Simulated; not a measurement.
## Sc_i (4-fold void) (+2) in a 56-atom cell of MgSc2S4 (Fd-3m)

How does the lattice of MgSc2S4 (Fd-3m) respond to Sc_i (4-fold void) at charge +2, and which states lie at the filling edge? The model is a cell of 56 host atoms with 1 Sc put in.

Program: an electronic-structure code. Level of theory: plane-wave PAW DFT, PBEsol; relaxation and single points of a defect supercell at fixed charge in a uniform background. Results are calculated unless marked as measured.

## (1) The starting structure

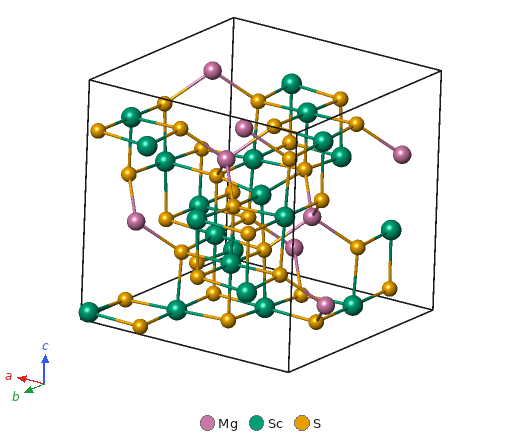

The starting structure, seen from a free direction (magnesium pink, scandium teal, sulfur orange). Some periodic images of atoms are drawn too.

The cell holds 57 atoms: 8 Mg, 17 Sc and 32 S. Its edges and angles: a = 10.581 Å, b = 10.581 Å, c = 10.581 Å, α = 90.0°, β = 90.0°, γ = 90.0°. It derives from MgSc2S4 (space group Fd-3m). Nearest the centre at fractional (0.162, 0.125, 0.088): Sc57 at 0.00 Å, Mg1 at 2.36 Å, Mg5 at 2.36 Å, S25 at 2.36 Å, S49 at 2.36 Å, S53 at 2.79 Å, S46 at 2.79 Å, S37 at 3.16 Å. The cell carries charge +2.

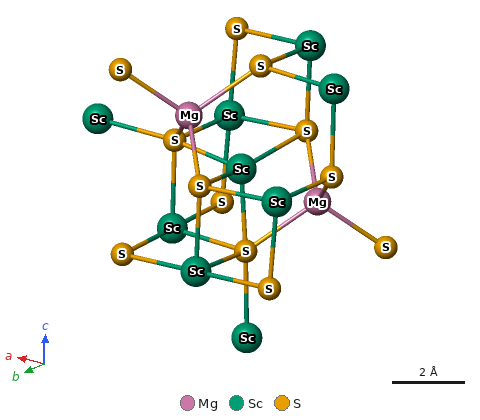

The atoms within 5 Å of the centre.

Known beforehand: the electronic dielectric constant, 6.61, and the static one, 15.67, from a response run on this crystal (DFPT, PBEsol) at that run's own cell.

The cell's shortest repeat is 10.6 Å.

Spin is on, and the cell's moment is fixed at 1 μB.

## (2) Relaxation, PBEsol

Each atom starts 0.05 Å or so off its site in a random direction: a symmetric start keeps its symmetry, and would miss off-centre moves and Jahn–Teller distortions. Forces are taken at one point at (¼, ¼, ¼). The cell holds 2 electrons fewer than the neutral one, with a uniform background that keeps it neutral on the whole. The electron count is odd, so at least one spin is unpaired; this run locks the moment at 1 μB.

Contents of qp2_M1.relax/input.yaml:

```yaml
crystal:
  lattice:
    - [10.58071308, 0.0, 0.0]
    - [0.0, 10.58071308, 0.0]
    - [0.0, 0.0, 10.58071308]
  atoms:
    - { symbol: Mg, position: [0.0, 0.0, 0.0] }
    - { symbol: Mg, position: [0.0, 0.5, 0.5] }
    - { symbol: Mg, position: [0.5, 0.0, 0.5] }
    - { symbol: Mg, position: [0.5, 0.5, 0.0] }
    - { symbol: Mg, position: [0.25, 0.25, 0.25] }
    - { symbol: Mg, position: [0.25, 0.75, 0.75] }
    - { symbol: Mg, position: [0.75, 0.25, 0.75] }
    - { symbol: Mg, position: [0.75, 0.75, 0.25] }
    - { symbol: Sc, position: [0.125, 0.125, 0.625] }
    - { symbol: Sc, position: [0.125, 0.625, 0.125] }
    - { symbol: Sc, position: [0.625, 0.125, 0.125] }
    - { symbol: Sc, position: [0.625, 0.625, 0.625] }
    - { symbol: Sc, position: [0.375, 0.375, 0.625] }
    - { symbol: Sc, position: [0.375, 0.875, 0.125] }
    - { symbol: Sc, position: [0.875, 0.375, 0.125] }
    - { symbol: Sc, position: [0.875, 0.875, 0.625] }
    - { symbol: Sc, position: [0.375, 0.125, 0.875] }
    - { symbol: Sc, position: [0.375, 0.625, 0.375] }
    - { symbol: Sc, position: [0.875, 0.125, 0.375] }
    - { symbol: Sc, position: [0.875, 0.625, 0.875] }
    - { symbol: Sc, position: [0.125, 0.375, 0.875] }
    - { symbol: Sc, position: [0.125, 0.875, 0.375] }
    - { symbol: Sc, position: [0.625, 0.375, 0.375] }
    - { symbol: Sc, position: [0.625, 0.875, 0.875] }
    - { symbol: S, position: [0.38308278, 0.11691722, 0.11691722] }
    - { symbol: S, position: [0.38308278, 0.61691722, 0.61691722] }
    - { symbol: S, position: [0.88308278, 0.11691722, 0.61691722] }
    - { symbol: S, position: [0.88308278, 0.61691722, 0.11691722] }
    - { symbol: S, position: [0.36691722, 0.36691722, 0.86691722] }
    - { symbol: S, position: [0.36691722, 0.86691722, 0.36691722] }
    - { symbol: S, position: [0.86691722, 0.36691722, 0.36691722] }
    - { symbol: S, position: [0.86691722, 0.86691722, 0.86691722] }
    - { symbol: S, position: [0.36691722, 0.13308278, 0.63308278] }
    - { symbol: S, position: [0.36691722, 0.63308278, 0.13308278] }
    - { symbol: S, position: [0.86691722, 0.13308278, 0.13308278] }
    - { symbol: S, position: [0.86691722, 0.63308278, 0.63308278] }
    - { symbol: S, position: [0.11691722, 0.11691722, 0.38308278] }
    - { symbol: S, position: [0.11691722, 0.61691722, 0.88308278] }
    - { symbol: S, position: [0.61691722, 0.11691722, 0.88308278] }
    - { symbol: S, position: [0.61691722, 0.61691722, 0.38308278] }
    - { symbol: S, position: [0.38308278, 0.38308278, 0.38308278] }
    - { symbol: S, position: [0.38308278, 0.88308278, 0.88308278] }
    - { symbol: S, position: [0.88308278, 0.38308278, 0.88308278] }
    - { symbol: S, position: [0.88308278, 0.88308278, 0.38308278] }
    - { symbol: S, position: [0.13308278, 0.36691722, 0.63308278] }
    - { symbol: S, position: [0.13308278, 0.86691722, 0.13308278] }
    - { symbol: S, position: [0.63308278, 0.36691722, 0.13308278] }
    - { symbol: S, position: [0.63308278, 0.86691722, 0.63308278] }
    - { symbol: S, position: [0.13308278, 0.13308278, 0.86691722] }
    - { symbol: S, position: [0.13308278, 0.63308278, 0.36691722] }
    - { symbol: S, position: [0.63308278, 0.13308278, 0.36691722] }
    - { symbol: S, position: [0.63308278, 0.63308278, 0.86691722] }
    - { symbol: S, position: [0.11691722, 0.38308278, 0.11691722] }
    - { symbol: S, position: [0.11691722, 0.88308278, 0.61691722] }
    - { symbol: S, position: [0.61691722, 0.38308278, 0.61691722] }
    - { symbol: S, position: [0.61691722, 0.88308278, 0.11691722] }
    - { symbol: Sc, position: [0.161988, 0.125, 0.088012] }
  host:
    repeats: [1, 1, 1]
    atoms:
      - { symbol: Mg, position: [0.0, 0.0, 0.0] }
      - { symbol: Mg, position: [0.0, 0.5, 0.5] }
      # ... 54 more atoms of the perfect host
total_charge: 2
basis:
  ecutwfc: 420
  xc_grid: 2
hamiltonian:
  xc: pbesol
kpoints:
  mp_grid: { grid: [1, 1, 1], shift: [0.25, 0.25, 0.25] }
magnetization:
  spin_polarized: true
  initial_magnetization: 1
  spin_locking: { lock_magnetization: hard }
scf:
  occupations: { method: fixed }
  max_iter: 60
output:
  forces: true
  charged_corrections:
    epsilon: 6.61
    static_epsilon: 15.67
    defect_position: [0.161988, 0.125, 0.088012]
relax:
  f_tol: 0.02
  max_steps: 80
  random_displacement: { amplitude: 0.05, seed: 6408 }
checkpoint:
  write: "../qp2_M1.relax.run"
  compress: false
  write_wavefunctions: true
  write_every: 100000
```

Run with:

```bash
$ dft run input.yaml --threads 4 --pin off --max-ram 14131MiB --backend cpu --events-out ev --progress --plain --runs-dir out
```

Numbers of over 12 decimals in the logs are rounded to 6 here.

The program printed:

```text
[... repeated set-up lines and file paths are left out, and long positions are rounded to six places ...]
Engine: dft, aarch64-unknown-linux-gnu
Pseudopotentials: kind: paw
Pseudopotential: Mg, paw, valence charge 10, recommended cutoff 420 eV (normal), Mg.paw
Pseudopotential: Sc, paw, valence charge 11, recommended cutoff 420 eV (normal), Sc.paw
Pseudopotential: S, paw, valence charge 6, recommended cutoff 420 eV (normal), S.paw
Functional definition: PBEsol
  exchange = pbesol_x
  correlation = pbesol_c
Crystal: 57 atoms, lattice volume = 1184.527 Å³
Basis set: ecut = 420 eV, 23031 PW (Γ), exchange–correlation on 144×144×144 points (8 copies of the dense FFT grid, shifted against one another)
Bands: 286, of which v1, the nominal top of the filled ones, is band 229 counted from 1 (228 counted from 0)
Symmetry: 1 space group operations
k-points: 1
Non-local potential: Mg, projectors of the file, l = 0: 3, l = 1: 2, l = 2: 1
Non-local potential: Sc, projectors of the file, l = 0: 3, l = 1: 2, l = 2: 3, l = 3: 1
Non-local potential: S, projectors of the file, l = 0: 2, l = 1: 2, l = 2: 2
PAW form: soft (Blöchl's): semilocal exchange-correlation on the pseudo side does not see the compensation charge
PAW frozen core: Mg, regenerated for the run's functional, and the local potential with it (the file was generated under x = pbe(κ = 0.804, μ = 0.219515), c = pbe(β = 0.066725))
PAW frozen core: Sc, regenerated for the run's functional, and the local potential with it (the file was generated under x = pbe(κ = 0.804, μ = 0.219515), c = pbe(β = 0.066725))
PAW frozen core: S, regenerated for the run's functional, and the local potential with it (the file was generated under x = pbe(κ = 0.804, μ = 0.219515), c = pbe(β = 0.066725))
PAW one-centre angular grid: Mg, 110 points (default); XC on 64 Gauss nodes
PAW one-centre angular grid: Sc, 590 points (default); XC on 64 Gauss nodes
PAW one-centre angular grid: S, 110 points (default); XC on 64 Gauss nodes
Initial density: superposition of atomic densities (chi_scale 0.1, normalization cell, long waves kept (reshape's long-wave potential 0.20 eV rms))
Starting moments: Σ|m| = 1 μB on 57 of 57 sites
Initial wavefunctions: pseudopotential atomic-orbital guess
Functional: x = pbesol(κ = 0.804, μ = 0.123457), c = pbesol(β = 0.046)
SCF iter   1: F=—  HF=-79633.792670 eV  |F-HF|=—  |Δ(HF+E_count)|=         —  Δρ=2.97e-2 (↑2.96e-2 ↓2.97e-2)  dr2=1.13e2  dr2_m=1.66e-2  M=1.000 μB ∫|m|=1.008 μB  β_m=0.30  ethr=3.10e-3  ⟨swp⟩=4.0  Hψ=1524  notcnv=0  defer=108
preconditioner: auto → Resta (q_TF=auto, 2.328 Å⁻¹)  ε∞=7.5  [insulator: Δε(μ)=0.037 eV  Ē_g=6.766 eV  n_scr=250 (ndim 8)  ℏωp=17.3 eV  f_vac=0.000  ε∞_Penn≈7.5]
spin=Collinear: Resta preconditioning applied to the charge; magnetization (m = ρ↑ − ρ↓) channel mixes plain (no charge-response kernel on spin).
SCF iter   2: F=—  HF=-79625.104720 eV  |F-HF|=—  |Δ(HF+E_count)|=    8.69e0  Δρ=1.55e-2 (↑1.45e-2 ↓1.55e-2)  dr2=2.07e1  dr2_m=3.02e-2  M=1.000 μB ∫|m|=1.015 μB  β_m=0.32  ethr=3.10e-3  ⟨swp⟩=4.0  Hψ=1047  notcnv=0  defer=110
SCF iter   3: F=—  HF=-79622.541474 eV  |F-HF|=—  |Δ(HF+E_count)|=    2.56e0  Δρ=1.05e-2 (↑9.70e-3 ↓1.05e-2)  dr2=8.52e0  dr2_m=5.05e-2  M=1.000 μB ∫|m|=1.025 μB  β_m=0.58  ethr=3.10e-3  ⟨swp⟩=2.0  Hψ=917  notcnv=0  defer=107
SCF iter   4: F=—  HF=-79621.063561 eV  |F-HF|=—  |Δ(HF+E_count)|=    1.48e0  Δρ=4.07e-3 (↑4.07e-3 ↓3.05e-3)  dr2=1.26e0  dr2_m=1.11e-2  M=1.000 μB ∫|m|=1.089 μB  β_m=0.63  ethr=1.86e-3  ⟨swp⟩=3.0  Hψ=1244  notcnv=0  defer=110
SCF iter   5: F=—  HF=-79620.956886 eV  |F-HF|=—  |Δ(HF+E_count)|=   1.07e-1  Δρ=1.59e-3 (↑1.45e-3 ↓1.59e-3)  dr2=2.29e-1  dr2_m=4.01e-4  M=1.000 μB ∫|m|=1.124 μB  β_m=0.82  ethr=2.75e-4  ⟨swp⟩=3.0  Hψ=822  notcnv=0  defer=110
SCF iter   6: F=—  HF=-79620.965726 eV  |F-HF|=—  |Δ(HF+E_count)|=   8.84e-3  Δρ=5.51e-4 (↑5.51e-4 ↓4.29e-4)  dr2=1.41e-2  dr2_m=1.04e-3  M=1.000 μB ∫|m|=1.117 μB  β_m=0.91  ethr=5.01e-5  ⟨swp⟩=4.0  Hψ=922  notcnv=0  defer=111
SCF iter   7: F=—  HF=-79620.975472 eV  |F-HF|=—  |Δ(HF+E_count)|=   9.75e-3  Δρ=2.07e-4 (↑2.07e-4 ↓1.91e-4)  dr2=3.39e-3  dr2_m=1.03e-5  M=1.000 μB ∫|m|=1.112 μB  β_m=0.85  ethr=3.09e-6  ⟨swp⟩=2.5  Hψ=987  notcnv=0  defer=111
SCF iter   8: F=—  HF=-79620.976884 eV  |F-HF|=—  |Δ(HF+E_count)|=   1.41e-3  Δρ=7.44e-5 (↑7.44e-5 ↓7.28e-5)  dr2=3.23e-4  dr2_m=9.70e-6  M=1.000 μB ∫|m|=1.111 μB  β_m=0.89  ethr=7.42e-7  ⟨swp⟩=2.0  Hψ=966  notcnv=0  defer=111
SCF iter   9: F=—  HF=-79620.977123 eV  |F-HF|=—  |Δ(HF+E_count)|=   2.39e-4  Δρ=3.05e-5 (↑2.26e-5 ↓3.05e-5)  dr2=5.22e-5  dr2_m=1.28e-6  M=1.000 μB ∫|m|=1.111 μB  β_m=0.94  ethr=7.06e-8  ⟨swp⟩=2.0  Hψ=913  notcnv=0  defer=111
SCF iter  10: F=—  HF=-79620.977163 eV  |F-HF|=—  |Δ(HF+E_count)|=   4.02e-5  Δρ=1.06e-5 (↑1.06e-5 ↓7.07e-6)  dr2=4.48e-6  dr2_m=1.82e-7  M=1.000 μB ∫|m|=1.111 μB  β_m=0.89  ethr=2.19e-9  ⟨swp⟩=4.5  Hψ=1851  notcnv=0
SCF iter  11: F=-79620.977164 eV  HF=-79620.977164 eV  |F-HF|=2.78e-7  |Δ(HF+E_count)|=   8.29e-7  Δρ=3.11e-6 (↑3.11e-6 ↓2.85e-6)  dr2=6.49e-7  dr2_m=7.32e-9  M=1.000 μB ∫|m|=1.111 μB  ethr=9.81e-10  ⟨swp⟩=3.0  Hψ=1395  notcnv=0
SCF 1 converged in 11 iterations: F = -79620.977164 eV  dr2 = 6.49e-7
  greatest PAW one-centre occupation: 1.000 electrons in one spin orbital (limit 2), on the Mg atom at site 0 (counted from 0), in its partial waves of l = 0
relax step   1: F+E_penalty+E_count = -79620.97716367 eV  Δ(F+E_penalty+E_count) = +0.000e0 eV  max|allowed force component| = 3.318e0 eV/Å  Δτ_max = 0.0000 Å  (11 SCF iters, dr2 threshold 1.00e-5 eV, accepted)
[... the SCF cycles and remarks between the steps are left out from here to the last step ...]
relax step   2: F+E_penalty+E_count = -79623.56529397 eV  Δ(F+E_penalty+E_count) = -2.588e0 eV  max|allowed force component| = 1.500e0 eV/Å  Δτ_max = 0.1947 Å  (6 SCF iters, dr2 threshold 1.00e-4 eV, accepted)
relax step   3: F+E_penalty+E_count = -79624.50732308 eV  Δ(F+E_penalty+E_count) = -9.420e-1 eV  max|allowed force component| = 5.897e-1 eV/Å  Δτ_max = 0.1947 Å  (6 SCF iters, dr2 threshold 1.00e-4 eV, accepted)
relax step   4: F+E_penalty+E_count = -79624.73828647 eV  Δ(F+E_penalty+E_count) = -2.310e-1 eV  max|allowed force component| = 1.942e-1 eV/Å  Δτ_max = 0.1895 Å  (6 SCF iters, dr2 threshold 5.37e-5 eV, accepted)
relax step   5: F+E_penalty+E_count = -79624.75961630 eV  Δ(F+E_penalty+E_count) = -2.133e-2 eV  max|allowed force component| = 7.477e-2 eV/Å  Δτ_max = 0.0588 Å  (6 SCF iters, dr2 threshold 4.09e-6 eV, accepted)
relax step   6: F+E_penalty+E_count = -79624.76407222 eV  Δ(F+E_penalty+E_count) = -4.456e-3 eV  max|allowed force component| = 1.784e-2 eV/Å  Δτ_max = 0.0093 Å  (6 SCF iters, dr2 threshold 6.06e-7 eV, accepted)
iter 1 solved again at ethr=2.82e-11 eV; its pass at ethr=3.10e-3 eV (dr2=1.29e-7 eV) is discarded
SCF iter   1: F=—  HF=-79624.764072 eV  |F-HF|=—  |Δ(HF+E_count)|=         —  Δρ=1.38e-6 (↑1.38e-6 ↓1.36e-6)  dr2=1.29e-7  dr2_m=4.50e-10  M=1.000 μB ∫|m|=1.102 μB  β_m=0.30  ethr=2.82e-11  ⟨swp⟩=1.0  Hψ=1396  notcnv=0  defer=104
SCF iter   2: F=-79624.764072 eV  HF=-79624.764072 eV  |F-HF|=8.98e-9  |Δ(HF+E_count)|=   7.51e-9  Δρ=1.03e-6 (↑1.02e-6 ↓1.03e-6)  dr2=7.53e-8  dr2_m=1.95e-10  M=1.000 μB ∫|m|=1.102 μB  ethr=2.19e-11  ⟨swp⟩=2.0  Hψ=1163  notcnv=0
SCF 7 converged in 2 iterations: F = -79624.764072 eV  dr2 = 7.53e-8
relax step   7: F+E_penalty+E_count = -79624.76407224 eV  Δ(F+E_penalty+E_count) = -1.998e-8 eV  max|allowed force component| = 1.785e-2 eV/Å  Δτ_max = 0.0000 Å  (2 SCF iters, accepted)
NSCF: frozen V_eff on 1 k-points
the band table was solved once a step of the walk had ended and its energy, with any forces and stress, was formed, with the checks that follow a solve (2394 applications of the Hamiltonian). They found nothing against the state; [...]
SCF converged after 2 iterations
Magnetization: 1.0000 μB (229.0000 up, 228.0000 down)
Absolute magnetization: 1.1012 μB (∫|ρ↑−ρ↓|, with the PAW one-centre terms)
Spin contamination: 0.0016 ħ² per cell (⟨S²⟩ above its minimum at these occupations)
Per-site moments (μB) at R_I (Å): [(0.00921908, 0.931335), (0.00310146, 0.996204), (0.00311465, 0.996655), [... 54 left out ...]
Free energy (F): -79624.764072 eV
Harris-Foulkes:  -79624.764072 eV  (|F-HF|=8.98e-9)
Internal energy: -79624.764072 eV  (E = F + TS)
E sigma→0 (E₀):  -79624.764072 eV
Fermi energy:    7.535126 (↑ 7.535126, ↓ 6.043444) eV
--- Per-component energies (eV) ---
  E_band       = -5910.613066
  E_kinetic    = 8484.674193
  E_local      = -34137.098255  (includes V_loc(G=0)·N_el)
  E_nonlocal   = 3053.455686
  E_hartree    = 12158.391652
  E_xc         = -5087.232178
  E_vxc        = -5312.025136  (∫ρ·V_xc dr)
  E_paw        = -36770.905373  (= ΣΔE_a)
  E_vpaw       = -2316.402096  (= ΣTr[D̂ρ^β])
  E_aug_tail   = 0.000201  (compensation charges beyond the density's cutoff)
  E_ewald      = -27330.696700
  E_core_change = 4.646701  (= ΣΔE_core)
  E_smearing   = -0.000000  (= −TS)
  E_closure    = 0.000000  (closes the sum)
  E_deformation_potential = 27.702694  (in the stress; not in F)
  Σ components = -79624.764072   (vs F -79624.764072, Δ=0.00e0)
--- Forces (eV/Å), atoms counted from 1 ---
  atom   1  Mg     0.01034933     0.00459018    -0.00397466
  atom   2  Mg    -0.00003840    -0.00339370    -0.00386886
  [... 2 atoms left out ...]
  atom   5  Mg     0.00307119     0.00435374    -0.01740329
  [... 11 atoms left out ...]
  atom  17  Sc     0.00642405    -0.00168379    -0.01126908
  [... 7 atoms left out ...]
  atom  25  S      0.00127332     0.00338788     0.00863015
  [... 9 atoms left out ...]
  atom  35  S     -0.00243998    -0.00433202    -0.00321499
  [... 1 atom left out ...]
  atom  37  S     -0.00037004     0.00134499     0.00347602
  [... 8 atoms left out ...]
  atom  46  S     -0.00837464     0.00224663    -0.00450986
  [... 2 atoms left out ...]
  atom  49  S     -0.00963191    -0.00600740     0.00097421
  [... 3 atoms left out ...]
  atom  53  S      0.00170369    -0.00571126     0.00592271
  [... 3 atoms left out ...]
  atom  57  Sc    -0.01107543     0.00058459     0.01785095
  max |Σ_I F_I| component: 3.85e-5 eV/Å
--- Charged-cell corrections in eV (Makov–Payne, q = +2.000 e, ε = 15.670) ---
  F (periodic)     = -79624.764072  (uncorrected; the corrections below are reported, never added to it)
  E_corr1          = +0.492836  (monopole, q²α_M/2εL)
  F Makov-Payne    = -79624.271236  (F + E_corr1; no measured alignment; for a localised charge, not one spread in a band: unchecked)
  no potential alignment in this run, which stands beside a crystal: run the host's input off dft write-host-input, and read the two finished runs by dft place-levels (neither reads a slab, a wire or a sheet, whose cell leaves a vacuum)
--- Band table (eV) ---
  k-point 0 ↑: bands = ["-68.3443", "-68.3432", "-68.0137", "-68.0136", [... 278 left out ...] "10.2038", "10.2981", "10.2995", "10.3199"]
  k-point 0 ↓: bands = ["-68.3390", "-68.3379", "-68.0121", "-68.0120", [... 278 left out ...] "10.2248", "10.3142", "10.3157", "10.3317"]
--- Relaxed structure (7 steps of the walk, 7 accepted, 0 SCFs on fresh bases) ---
  F+E_penalty+E_count = -79624.76407224 eV   max|allowed force component| = 1.785e-2 eV/Å
  atoms:
    - { symbol: Mg, position: [-0.026391, -0.026114, -0.026665] }
    - { symbol: Mg, position: [0.004308, 0.500994, 0.499304] }
    [... 2 atoms left out ...]
    - { symbol: Mg, position: [0.275699, 0.275747, 0.275962] }
    [... 11 atoms left out ...]
    - { symbol: Sc, position: [0.376535, 0.125293, 0.872476] }
    [... 7 atoms left out ...]
    - { symbol: S, position: [0.372792, 0.122991, 0.121024] }
    [... 9 atoms left out ...]
    - { symbol: S, position: [0.878283, 0.128188, 0.126208] }
    [... 1 atom left out ...]
    - { symbol: S, position: [0.122552, 0.122071, 0.370713] }
    [... 8 atoms left out ...]
    - { symbol: S, position: [0.128293, 0.877886, 0.126012] }
    [... 2 atoms left out ...]
    - { symbol: S, position: [0.127915, 0.127444, 0.876137] }
    [... 3 atoms left out ...]
    - { symbol: S, position: [0.123176, 0.372511, 0.120850] }
    [... 3 atoms left out ...]
    - { symbol: Sc, position: [0.125889, 0.125282, 0.122912] }
```

Run time: 3.3 min. Hardware: 4 threads of Arm Neoverse V1, shared host; peak memory 3.6 GiB.

Relaxation path:

| step | energy less that of the first step (eV) | largest force component (eV/Å) |
| --- | --- | --- |
| 1 | 0.0000 | 3.3177 |
| 2 | -2.5881 | 1.5003 |
| 3 | -3.5302 | 0.5897 |
| 4 | -3.7611 | 0.1942 |
| 5 | -3.7825 | 0.0748 |
| 6 | -3.7869 | 0.0178 |
| 7 | -3.7869 | 0.0179 |

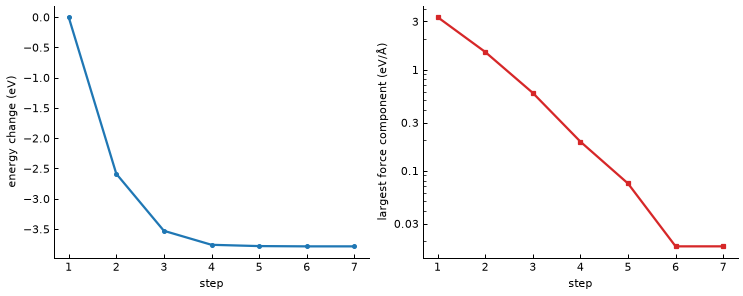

Energy and largest force along the relaxation.

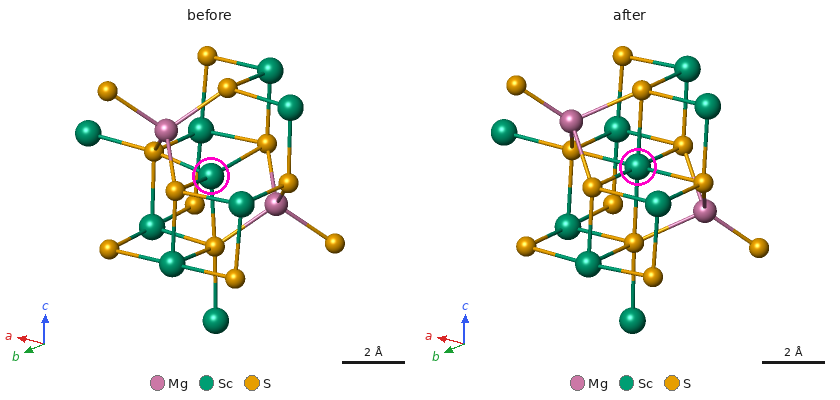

Before and after: the atoms that start within 5 Å of the centre. Sc57, which moves most, is ringed if it is among them.

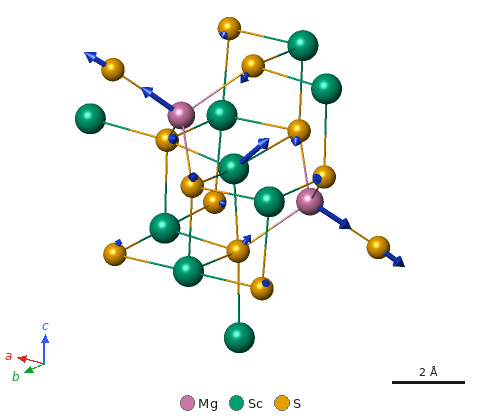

Displacements in the relaxation from the typed sites near the centre, exaggerated, the mean shift taken out; the longest in the cell stands for 0.54 Å.

The atoms that moved most (Å, from the sites as typed, ahead of the random displacement, the mean shift of all atoms taken out):

| atom | dx | dy | dz | length |
| --- | --- | --- | --- | --- |
| Sc57 | -0.380 | 0.001 | 0.378 | 0.536 |
| Mg5 | 0.274 | 0.270 | 0.284 | 0.478 |
| Mg1 | -0.277 | -0.278 | -0.273 | 0.478 |
| S41 | 0.183 | 0.173 | 0.159 | 0.298 |
| S32 | -0.162 | -0.171 | -0.182 | 0.297 |
| S35 | 0.122 | -0.054 | -0.064 | 0.148 |
| S37 | 0.062 | 0.053 | -0.122 | 0.146 |
| Sc23 | 0.132 | 0.045 | 0.038 | 0.144 |

The largest force component ends at 0.0179 eV/Å, within the tolerance of 0.02 eV/Å. The energy fell by 3.79 eV, counted from the randomly displaced start.

Neighbours of Sc57 at the end:

| atom | distance (Å) |
| --- | --- |
| S49 | 2.611 |
| S25 | 2.613 |
| S53 | 2.616 |
| S46 | 2.618 |
| S35 | 2.620 |
| S37 | 2.622 |
| Mg1 | 2.769 |
| Mg5 | 2.769 |

(Part 1 of 2 ends here.)

[Logs are printed without paths, hosts, clocks, repeated set-up lines and the standing remarks that a program may print on its own settings, such as how far it seeks lower states.]

[Hosts, paths, dates, database ids (printed as entryN), source tags and the programs' standing remarks are cut or masked in the printed files.]

[A defect's name tells the site on which it was built; relaxed atoms can leave that site.]

[For some hosts the program warned that the k-mesh of the response run may be too coarse for force constants and the static dielectric constant; such warnings are not shown here.]
